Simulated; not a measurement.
# H₂Br (doublet): wave-function methods side by side at distance Br1–H2 along a hydrogen transfer = 1.421 Å, cc-pVDZ

Aim: climb from Hartree-Fock through coupled cluster and multireference methods for H₂Br (doublet) at one geometry and basis, and see what each rung misses.

The runs use an electronic-structure code, Gaussian basis; cc-pVDZ, core rule «outside noble gas», up to 14 orbitals frozen.

To be run: UHF; CCSD(T) on ROHF; CCSD(T) on UHF; BCCD(T) on ROHF; CISD; CCSDT(Q) on ROHF; CCSDT(Q) on UHF; CISDTQ; CCSDTQ on ROHF; CCSDTQ on UHF; CASSCF and MRCISD+Q, 3 electrons in 3 orbitals; CASSCF and NEVPT2, 3 electrons in 3 orbitals; CASSCF and MRCISD+Q, 9 electrons in 6 orbitals; CASSCF and NEVPT2, 9 electrons in 6 orbitals; Full CI.

6 further runs of the same task are left out: 6 set aside as unsound or not needed.

### 1 The system

The geometry derives from fragments relaxed apart (PBE0/def2-TZVP) and kept rigid, so it is no stationary point. A hydrogen atom is moved between rigid fragments. No spin-orbit coupling is included. The filled d shell of Br may be among the frozen orbitals whatever the setting's name suggests; the logs give the count.

3 atoms, charge 0, spin multiplicity 2.

Atoms are counted from 1 here; the program's logs count them from 0.

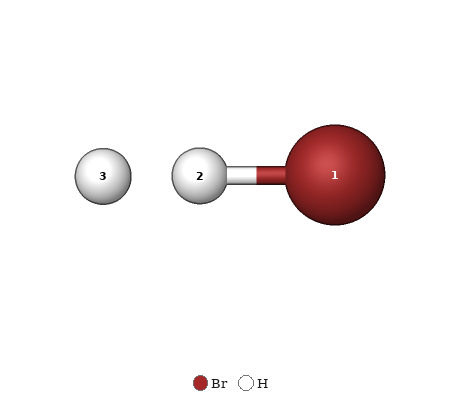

The structure; bromine red, hydrogen white; atoms are numbered from 1 in the order of the file.

In the tables R marks a restricted open-shell determinant and U an unrestricted one; 'pair' is the active space of 3 electrons in 3 orbitals; 'valence' is the active space of 9 electrons in 6 orbitals; energies count from the table's Hartree-Fock row.

### 2 UHF

in.yaml

```yaml
crystal:
  periodic: [false, false, false]
  atoms:
    - {symbol: Br, position_ang: [0.000000, 0.000000, -1.286867]}
    - {symbol: H, position_ang: [0.000000, 0.000000, 0.133733]}
    - {symbol: H, position_ang: [0.000000, 0.000000, 1.153133]}
basis:
  gaussian: {orbitals: cc-pVDZ}
magnetization: {spin_polarized: true, initial_magnetization: 1}
hamiltonian: {xc: hf}
output: {orbitals: {seedname: orbitals}}
```

Run with:

```bash
$ dft run in.yaml --threads 1 --pin off --events-out ev --progress --plain --max-ram 2560MiB --backend cpu
```

The program printed:

```text
Functional definition: HF
  name "HF"
  cite "Fock, Z. Phys. 61, 126 (1930) doi:10.1007/BF01340294"
  parent pbe
  exchange = exact_x
  correlation = 0
405 factors; integrals over basis functions are off by at most 1.1e-3 eV
mean field evaluation 1: about -70026.3826 eV, gradient 7.8e0 eV
mean field evaluation 2: about -70026.3829 eV, gradient 7.8e0 eV
mean field evaluation 4: about -70027.0644 eV, gradient 1.5e0 eV
mean field evaluation 8: about -70027.1026 eV, gradient 6.1e-2 eV
mean field -70027.10272657 eV, -2573.4485591265 hartree, gradient 2.1e-5 eV, S^2 0.773623; 0 other end points of the search recorded, 0 dependent functions left out
reference -70027.10272657 eV, -2573.4485591265 hartree; 19, 18 occupied and 18, 19 virtual orbitals, 405 factors
Total energy: -70027.10272657 eV, -2573.4485591265 hartree
```

Wall time 0.36 s (1 thread of AMD EPYC 7R13, shared host).

From the report: ⟨S²⟩ of the determinant 0.774 (pure doublet: 0.75).

### 3 CCSD(T) on ROHF

Changes to in.yaml since step 2:

```diff
@@ -8,4 +8,3 @@
   gaussian: {orbitals: cc-pVDZ}
-magnetization: {spin_polarized: true, initial_magnetization: 1}
-hamiltonian: {xc: hf}
-output: {orbitals: {seedname: orbitals}}
+magnetization: {spin_polarized: false, initial_magnetization: 1}
+correlation: {method: ccsd_t, electrons: outside_noble_gas}
```

Launched as before.

The program printed:

```text
Functional definition: HF
  name "HF"
  cite "Fock, Z. Phys. 61, 126 (1930) doi:10.1007/BF01340294"
  parent pbe
  exchange = exact_x
  correlation = 0
405 factors; integrals over basis functions are off by at most 1.1e-3 eV
mean field evaluation 1: about -70026.3704 eV, gradient 9.0e0 eV
mean field evaluation 2: about -70026.3706 eV, gradient 9.0e0 eV
mean field evaluation 4: about -70026.8919 eV, gradient 1.5e0 eV
mean field evaluation 8: about -70026.9382 eV, gradient 1.6e-3 eV
mean field evaluation 16: about -70026.9371 eV, gradient 2.1e-1 eV
mean field evaluation 32: about -70024.2027 eV, gradient 3.6e-2 eV
mean field evaluation 64: about -70026.5658 eV, gradient 8.6e0 eV
mean field -70026.93820950 eV, -2573.4425132357 hartree, gradient 1.7e-6 eV, S^2 0.750000; 3 other end points of the search recorded, 0 dependent functions left out
determinant -70026.93820950 eV, -2573.4425132357 hartree, with singles and doubles -70031.19924373 eV, -2573.5991033552 hartree
determinant -70024.20258987 eV, -2573.3419810683 hartree, with singles and doubles -70028.49725964 eV, -2573.4998072713 hartree
14 core orbitals not correlated: weight in the atoms' cores, before any rotation towards them, 1.000 or more for the frozen orbitals, at most 0.000 for the correlated occupied ones
reference -70026.93820950 eV, -2573.4425132357 hartree; 5, 4 occupied and 18, 19 virtual orbitals, 405 factors
second order -3.69171230 eV of doubles, -0.07821516 eV of singles
cycle   1  -4.26105611 eV  change   -2.2e-5 eV  update   2.2e-4
cycle   2  -4.26108250 eV  change   -2.6e-5 eV  update   1.1e-4
cycle   3  -4.26107735 eV  change    5.1e-6 eV  update   2.8e-5
cycle   4  -4.26108296 eV  change   -5.6e-6 eV  update   1.4e-5
cycle   5  -4.26110144 eV  change   -1.8e-5 eV  update   5.0e-6
cycle   6  -4.26110549 eV  change   -4.1e-6 eV  update   1.9e-6
perturbative correction -0.06866556 eV, -0.0025234130 hartree
Total energy: -70031.26798056 eV, -2573.6016293872 hartree
```

Run time: 1.2 s. Hardware: 1 thread of AMD EPYC 7R13, shared host.

From the report: correlation -4.3298 eV; T1 0.025; largest double amplitude 0.06.

### 4 CCSD(T) on UHF

Changes to in.yaml since step 3:

```diff
@@ -8,3 +8,3 @@
   gaussian: {orbitals: cc-pVDZ}
-magnetization: {spin_polarized: false, initial_magnetization: 1}
+magnetization: {spin_polarized: true, initial_magnetization: 1}
 correlation: {method: ccsd_t, electrons: outside_noble_gas}
```

The command is unchanged.

The program printed:

```text
Functional definition: HF
  name "HF"
  cite "Fock, Z. Phys. 61, 126 (1930) doi:10.1007/BF01340294"
  parent pbe
  exchange = exact_x
  correlation = 0
405 factors; integrals over basis functions are off by at most 1.1e-3 eV
mean field evaluation 1: about -70026.3826 eV, gradient 7.8e0 eV
mean field evaluation 2: about -70026.3829 eV, gradient 7.8e0 eV
mean field evaluation 4: about -70027.0644 eV, gradient 1.5e0 eV
mean field evaluation 8: about -70027.1026 eV, gradient 6.1e-2 eV
mean field evaluation 16: about -70027.0980 eV, gradient 4.4e-1 eV
mean field evaluation 32: about -70024.3024 eV, gradient 6.6e-1 eV
mean field -70027.10272657 eV, -2573.4485591265 hartree, gradient 2.0e-6 eV, S^2 0.773623; 1 other end points of the search recorded, 0 dependent functions left out
determinant -70027.10272657 eV, -2573.4485591265 hartree, with singles and doubles -70031.20338908 eV, -2573.5992556939 hartree
determinant -70024.30690021 eV, -2573.3458144027 hartree, with singles and doubles -70028.50163802 eV, -2573.4999681739 hartree
14 core orbitals not correlated: weight in the atoms' cores, before any rotation towards them, 1.000 or more for the frozen orbitals, at most 0.000 for the correlated occupied ones
reference -70027.10272657 eV, -2573.4485591265 hartree; 5, 4 occupied and 18, 19 virtual orbitals, 405 factors
second order -3.60393185 eV of doubles, -0.00000000 eV of singles
cycle   1  -4.10084208 eV  change   -1.8e-4 eV  update   4.2e-4
cycle   2  -4.10095777 eV  change   -1.2e-4 eV  update   2.6e-4
cycle   3  -4.10094136 eV  change    1.6e-5 eV  update   6.3e-5
cycle   4  -4.10093493 eV  change    6.4e-6 eV  update   3.0e-5
cycle   5  -4.10097668 eV  change   -4.2e-5 eV  update   8.9e-6
cycle   6  -4.10098090 eV  change   -4.2e-6 eV  update   1.5e-6
perturbative correction -0.06510505 eV, -0.0023925664 hartree
Total energy: -70031.26881253 eV, -2573.6016599614 hartree
```

It took 1 s on 1 thread of AMD EPYC 7R13, shared host.

From the report: ⟨S²⟩ of the determinant 0.774 (pure doublet: 0.75); correlation -4.1661 eV; T1 0.012; largest double amplitude 0.06.

### 5 BCCD(T) on ROHF

Changes to in.yaml since step 4:

```diff
@@ -8,3 +8,3 @@
   gaussian: {orbitals: cc-pVDZ}
-magnetization: {spin_polarized: true, initial_magnetization: 1}
-correlation: {method: ccsd_t, electrons: outside_noble_gas}
+magnetization: {spin_polarized: false, initial_magnetization: 1}
+correlation: {method: bccd_t, electrons: outside_noble_gas}
```

Launched as before.

The program printed:

```text
Functional definition: HF
  name "HF"
  cite "Fock, Z. Phys. 61, 126 (1930) doi:10.1007/BF01340294"
  parent pbe
  exchange = exact_x
  correlation = 0
405 factors; integrals over basis functions are off by at most 1.1e-3 eV
mean field evaluation 1: about -70026.3704 eV, gradient 9.0e0 eV
mean field evaluation 2: about -70026.3706 eV, gradient 9.0e0 eV
mean field evaluation 4: about -70026.8919 eV, gradient 1.5e0 eV
mean field evaluation 8: about -70026.9382 eV, gradient 1.6e-3 eV
mean field evaluation 16: about -70026.9371 eV, gradient 2.1e-1 eV
mean field evaluation 32: about -70024.2027 eV, gradient 3.6e-2 eV
mean field evaluation 64: about -70026.5658 eV, gradient 8.6e0 eV
mean field -70026.93820950 eV, -2573.4425132357 hartree, gradient 1.7e-6 eV, S^2 0.750000; 3 other end points of the search recorded, 0 dependent functions left out
determinant -70026.93820950 eV, -2573.4425132357 hartree, with singles and doubles -70031.19924373 eV, -2573.5991033552 hartree
determinant -70024.20258987 eV, -2573.3419810683 hartree, with singles and doubles -70028.49725964 eV, -2573.4998072713 hartree
14 core orbitals not correlated: weight in the atoms' cores, before any rotation towards them, 1.000 or more for the frozen orbitals, at most 0.000 for the correlated occupied ones
reference -70026.93820950 eV, -2573.4425132357 hartree; 5, 4 occupied and 18, 19 virtual orbitals, 405 factors
second order -3.69171230 eV of doubles, -0.07821516 eV of singles
cycle   1  -4.26647252 eV  change   -5.4e-3 eV  update   6.2e-3
cycle   2  -4.26400794 eV  change    2.5e-3 eV  update   2.7e-3
cycle   3  -4.26282755 eV  change    1.2e-3 eV  update   1.4e-3
cycle   4  -4.26295334 eV  change   -1.3e-4 eV  update   4.7e-4
cycle   5  -4.26319828 eV  change   -2.4e-4 eV  update   1.6e-4
cycle   6  -4.26325027 eV  change   -5.2e-5 eV  update   6.3e-5
cycle   7  -4.26327680 eV  change   -2.7e-5 eV  update   1.9e-5
cycle   8  -4.26328075 eV  change   -4.0e-6 eV  update   4.7e-6
perturbative correction -0.06691152 eV, -0.0024589531 hartree
Total energy: -70031.26840178 eV, -2573.6016448668 hartree
```

Wall time 1.3 s (1 thread of AMD EPYC 7R13, shared host).

From the report: correlation -4.3302 eV; largest double amplitude 0.06.

### 6 CISD

Changes to in.yaml since step 5:

```diff
@@ -9,2 +9,2 @@
 magnetization: {spin_polarized: false, initial_magnetization: 1}
-correlation: {method: bccd_t, electrons: outside_noble_gas}
+correlation: {active_space: {ras: {orbitals: [4, 1, 18], electrons: 9, max_holes: 2, max_particles: 2}, fixed_orbitals: true}}
```

Launched as before.

The program printed:

```text
Functional definition: HF
  name "HF"
  cite "Fock, Z. Phys. 61, 126 (1930) doi:10.1007/BF01340294"
  parent pbe
  exchange = exact_x
  correlation = 0
405 factors; integrals over basis functions are off by at most 1.1e-3 eV
mean field evaluation 1: about -70026.3704 eV, gradient 9.0e0 eV
mean field evaluation 2: about -70026.3706 eV, gradient 9.0e0 eV
mean field evaluation 4: about -70026.8919 eV, gradient 1.5e0 eV
mean field evaluation 8: about -70026.9382 eV, gradient 1.6e-3 eV
mean field evaluation 16: about -70024.2026 eV, gradient 1.6e-5 eV
mean field -70026.93820950 eV, -2573.4425132357 hartree, gradient 1.7e-6 eV, S^2 0.750000; 3 other end points of the search recorded, 0 dependent functions left out
reference -70026.93820950 eV, -2573.4425132357 hartree; 19, 18 occupied and 18, 19 virtual orbitals, 405 factors
state -70031.01123640 eV, -2573.5921942135 hartree
Total energy: -70031.01123640 eV, -2573.5921942135 hartree
```

Wall time 0.98 s (1 thread of AMD EPYC 7R13, shared host).

From the report: 3,800 determinants.

### 7 CCSDT(Q) on ROHF

Changes to in.yaml since step 6:

```diff
@@ -9,2 +9,2 @@
 magnetization: {spin_polarized: false, initial_magnetization: 1}
-correlation: {active_space: {ras: {orbitals: [4, 1, 18], electrons: 9, max_holes: 2, max_particles: 2}, fixed_orbitals: true}}
+correlation: {method: ccsdt_q, electrons: outside_noble_gas}
```

Launched as before.

The program printed:

```text
Functional definition: HF
  name "HF"
  cite "Fock, Z. Phys. 61, 126 (1930) doi:10.1007/BF01340294"
  parent pbe
  exchange = exact_x
  correlation = 0
657 factors; integrals over basis functions are off by at most 2.3e-7 eV
mean field evaluation 1: about -70026.3644 eV, gradient 9.0e0 eV
mean field evaluation 2: about -70026.3708 eV, gradient 9.0e0 eV
mean field evaluation 4: about -70026.8915 eV, gradient 1.5e0 eV
mean field evaluation 8: about -70026.9374 eV, gradient 2.1e-1 eV
mean field evaluation 16: about -70026.9207 eV, gradient 6.2e-1 eV
mean field evaluation 32: about -70026.5816 eV, gradient 5.6e0 eV
mean field evaluation 64: about -70024.2019 eV, gradient 6.2e-1 eV
mean field evaluation 96: about -70024.1920 eV, gradient 6.6e-2 eV
mean field -70026.93823078 eV, -2573.4425140177 hartree, gradient 3.3e-6 eV, S^2 0.750000; 3 other end points of the search recorded, 0 dependent functions left out
determinant -70026.93823078 eV, -2573.4425140177 hartree, with singles and doubles -70031.19925977 eV, -2573.5991039448 hartree
determinant -70024.20260879 eV, -2573.3419817639 hartree, with singles and doubles -70028.49727833 eV, -2573.4998079582 hartree
14 core orbitals not correlated: weight in the atoms' cores, before any rotation towards them, 1.000 or more for the frozen orbitals, at most 0.000 for the correlated occupied ones
reference -70026.93823078 eV, -2573.4425140177 hartree; 5, 4 occupied and 18, 19 virtual orbitals, 657 factors
second order -3.69171407 eV of doubles, -0.07821512 eV of singles
cycle   1  -4.12228556 eV  change   -3.5e-1 eV  update   4.8e-2
cycle   2  -4.31417490 eV  change   -1.9e-1 eV  update   2.3e-2
cycle   3  -4.33854172 eV  change   -2.4e-2 eV  update   1.2e-2
cycle   4  -4.33583717 eV  change    2.7e-3 eV  update   5.8e-3
cycle   5  -4.33868774 eV  change   -2.9e-3 eV  update   1.9e-3
cycle   6  -4.33849967 eV  change    1.9e-4 eV  update   5.7e-4
cycle   7  -4.33853659 eV  change   -3.7e-5 eV  update   1.7e-4
cycle   8  -4.33860104 eV  change   -6.4e-5 eV  update   6.6e-5
cycle   9  -4.33860556 eV  change   -4.5e-6 eV  update   2.4e-5
cycle  10  -4.33860070 eV  change    4.9e-6 eV  update   7.4e-6
cycle  11  -4.33860562 eV  change   -4.9e-6 eV  update   2.6e-6
cycle  12  -4.33860703 eV  change   -1.4e-6 eV  update   9.0e-7
cycle  13  -4.33860743 eV  change   -4.1e-7 eV  update   2.2e-7
perturbative correction -0.00657122 eV, -0.0002414880 hartree
Total energy: -70031.28340944 eV, -2573.6021963880 hartree
```

Wall time 5.5 s (1 thread of AMD EPYC 7R13, shared host).

From the report: correlation -4.3452 eV; T1 0.025; largest double amplitude 0.07.

### 8 CCSDT(Q) on UHF

Changes to in.yaml since step 7:

```diff
@@ -8,3 +8,3 @@
   gaussian: {orbitals: cc-pVDZ}
-magnetization: {spin_polarized: false, initial_magnetization: 1}
+magnetization: {spin_polarized: true, initial_magnetization: 1}
 correlation: {method: ccsdt_q, electrons: outside_noble_gas}
```

The command is unchanged.

The program printed:

```text
Functional definition: HF
  name "HF"
  cite "Fock, Z. Phys. 61, 126 (1930) doi:10.1007/BF01340294"
  parent pbe
  exchange = exact_x
  correlation = 0
657 factors; integrals over basis functions are off by at most 2.3e-7 eV
mean field evaluation 1: about -70026.3766 eV, gradient 7.8e0 eV
mean field evaluation 2: about -70026.3832 eV, gradient 7.8e0 eV
mean field evaluation 4: about -70027.0647 eV, gradient 1.5e0 eV
mean field evaluation 8: about -70027.1027 eV, gradient 1.1e-3 eV
mean field evaluation 16: about -70027.0984 eV, gradient 4.3e-1 eV
mean field evaluation 32: about -70024.3069 eV, gradient 3.6e-4 eV
mean field -70027.10274789 eV, -2573.4485599099 hartree, gradient 2.3e-6 eV, S^2 0.773623; 1 other end points of the search recorded, 0 dependent functions left out
determinant -70027.10274789 eV, -2573.4485599099 hartree, with singles and doubles -70031.20340532 eV, -2573.5992562910 hartree
determinant -70024.30691957 eV, -2573.3458151140 hartree, with singles and doubles -70028.50165648 eV, -2573.4999688523 hartree
14 core orbitals not correlated: weight in the atoms' cores, before any rotation towards them, 1.000 or more for the frozen orbitals, at most 0.000 for the correlated occupied ones
reference -70027.10274789 eV, -2573.4485599099 hartree; 5, 4 occupied and 18, 19 virtual orbitals, 657 factors
second order -3.60393319 eV of doubles, -0.00000000 eV of singles
cycle   1  -3.96497100 eV  change   -3.6e-1 eV  update   4.6e-2
cycle   2  -4.14814871 eV  change   -1.8e-1 eV  update   2.0e-2
cycle   3  -4.17109631 eV  change   -2.3e-2 eV  update   9.0e-3
cycle   4  -4.17216418 eV  change   -1.1e-3 eV  update   4.4e-3
cycle   5  -4.17399822 eV  change   -1.8e-3 eV  update   1.8e-3
cycle   6  -4.17456275 eV  change   -5.6e-4 eV  update   7.8e-4
cycle   7  -4.17475105 eV  change   -1.9e-4 eV  update   2.5e-4
cycle   8  -4.17478542 eV  change   -3.4e-5 eV  update   8.3e-5
cycle   9  -4.17477082 eV  change    1.5e-5 eV  update   2.9e-5
cycle  10  -4.17476385 eV  change    7.0e-6 eV  update   9.9e-6
cycle  11  -4.17476641 eV  change   -2.6e-6 eV  update   3.4e-6
cycle  12  -4.17476732 eV  change   -9.1e-7 eV  update   1.3e-6
cycle  13  -4.17476782 eV  change   -4.9e-7 eV  update   3.1e-7
perturbative correction -0.00632249 eV, -0.0002323471 hartree
Total energy: -70031.28383819 eV, -2573.6022121444 hartree
```

Wall time 4.5 s (1 thread of AMD EPYC 7R13, shared host).

From the report: ⟨S²⟩ of the determinant 0.774 (pure doublet: 0.75); correlation -4.1811 eV; T1 0.013; largest double amplitude 0.07.

### 9 CISDTQ

Changes to in.yaml since step 8:

```diff
@@ -8,3 +8,3 @@
   gaussian: {orbitals: cc-pVDZ}
-magnetization: {spin_polarized: true, initial_magnetization: 1}
-correlation: {method: ccsdt_q, electrons: outside_noble_gas}
+magnetization: {spin_polarized: false, initial_magnetization: 1}
+correlation: {active_space: {ras: {orbitals: [4, 1, 18], electrons: 9, max_holes: 4, max_particles: 4}, fixed_orbitals: true}}
```

Run with:

```bash
$ dft run in.yaml --threads 2 --pin off --events-out ev --progress --plain --max-ram 15360MiB --backend cuda --devices 0, --max-vram 18GiB
```

The program printed:

```text
Functional definition: HF
  name "HF"
  cite "Fock, Z. Phys. 61, 126 (1930) doi:10.1007/BF01340294"
  parent pbe
  exchange = exact_x
  correlation = 0
405 factors; integrals over basis functions are off by at most 1.1e-3 eV
mean field evaluation 1: about -70026.3704 eV, gradient 9.0e0 eV
mean field evaluation 2: about -70026.3706 eV, gradient 9.0e0 eV
mean field evaluation 4: about -70026.8915 eV, gradient 1.5e0 eV
mean field evaluation 8: about -70026.9382 eV, gradient 1.5e-3 eV
mean field evaluation 16: about -70024.2026 eV, gradient 1.6e-5 eV
mean field -70026.93820950 eV, -2573.4425132357 hartree, gradient 1.7e-6 eV, S^2 0.750000; 3 other end points of the search recorded, 0 dependent functions left out
reference -70026.93820950 eV, -2573.4425132357 hartree; 19, 18 occupied and 18, 19 virtual orbitals, 405 factors
state -70031.27745048 eV, -2573.6019774004 hartree
Total energy: -70031.27745048 eV, -2573.6019774004 hartree
```

Wall time 2.2 s (1 × H100 (card shared with other runs) with 2 threads of AMD EPYC 7R13, shared host); peak host memory 0.8 GiB.

From the report: 937,310 determinants.

### 10 CCSDTQ on ROHF

Changes to in.yaml since step 9:

```diff
@@ -9,2 +9,2 @@
 magnetization: {spin_polarized: false, initial_magnetization: 1}
-correlation: {active_space: {ras: {orbitals: [4, 1, 18], electrons: 9, max_holes: 4, max_particles: 4}, fixed_orbitals: true}}
+correlation: {method: ccsdtq, electrons: outside_noble_gas}
```

Same command.

The program printed:

```text
Functional definition: HF
  name "HF"
  cite "Fock, Z. Phys. 61, 126 (1930) doi:10.1007/BF01340294"
  parent pbe
  exchange = exact_x
  correlation = 0
657 factors; integrals over basis functions are off by at most 2.3e-7 eV
mean field evaluation 1: about -70026.3644 eV, gradient 9.0e0 eV
mean field evaluation 2: about -70026.3708 eV, gradient 9.0e0 eV
mean field evaluation 4: about -70026.8915 eV, gradient 1.5e0 eV
mean field evaluation 8: about -70026.9374 eV, gradient 2.1e-1 eV
mean field evaluation 16: about -70026.9207 eV, gradient 6.2e-1 eV
mean field evaluation 32: about -70026.5821 eV, gradient 5.6e0 eV
mean field evaluation 64: about -70024.2019 eV, gradient 6.2e-1 eV
mean field evaluation 96: about -70024.1920 eV, gradient 6.6e-2 eV
mean field -70026.93823078 eV, -2573.4425140177 hartree, gradient 3.3e-6 eV, S^2 0.750000; 3 other end points of the search recorded, 0 dependent functions left out
determinant -70026.93823078 eV, -2573.4425140177 hartree, with singles and doubles -70031.19925865 eV, -2573.5991039034 hartree
determinant -70024.20260879 eV, -2573.3419817639 hartree, with singles and doubles -70028.49727746 eV, -2573.4998079264 hartree
14 core orbitals not correlated: weight in the atoms' cores, before any rotation towards them, 1.000 or more for the frozen orbitals, at most 0.000 for the correlated occupied ones
reference -70026.93823078 eV, -2573.4425140177 hartree; 5, 4 occupied and 18, 19 virtual orbitals, 657 factors
second order -3.69171407 eV of doubles, -0.07821512 eV of singles
cycle   1  -4.12228656 eV  change   -3.5e-1 eV  update   4.8e-2
cycle   2  -4.32565485 eV  change   -2.0e-1 eV  update   2.3e-2
cycle   3  -4.34396953 eV  change   -1.8e-2 eV  update   1.2e-2
cycle   4  -4.34190025 eV  change    2.1e-3 eV  update   6.1e-3
cycle   5  -4.34629105 eV  change   -4.4e-3 eV  update   2.0e-3
cycle   6  -4.34556409 eV  change    7.3e-4 eV  update   6.9e-4
cycle   7  -4.34537330 eV  change    1.9e-4 eV  update   2.1e-4
cycle   8  -4.34548828 eV  change   -1.1e-4 eV  update   1.0e-4
cycle   9  -4.34552834 eV  change   -4.0e-5 eV  update   3.1e-5
cycle  10  -4.34551068 eV  change    1.8e-5 eV  update   1.2e-5
cycle  11  -4.34551974 eV  change   -9.1e-6 eV  update   5.2e-6
cycle  12  -4.34552093 eV  change   -1.2e-6 eV  update   1.4e-6
cycle  13  -4.34552120 eV  change   -2.7e-7 eV  update   6.2e-7
Total energy: -70031.28375198 eV, -2573.6022089761 hartree
```

Wall time 9 s (1 × H100 (card shared with other runs) with 2 threads of AMD EPYC 7R13, shared host); peak host memory 0.85 GiB.

From the report: correlation -4.3455 eV; T1 0.025; largest double amplitude 0.07.

(Continued in part 2 of 2.)
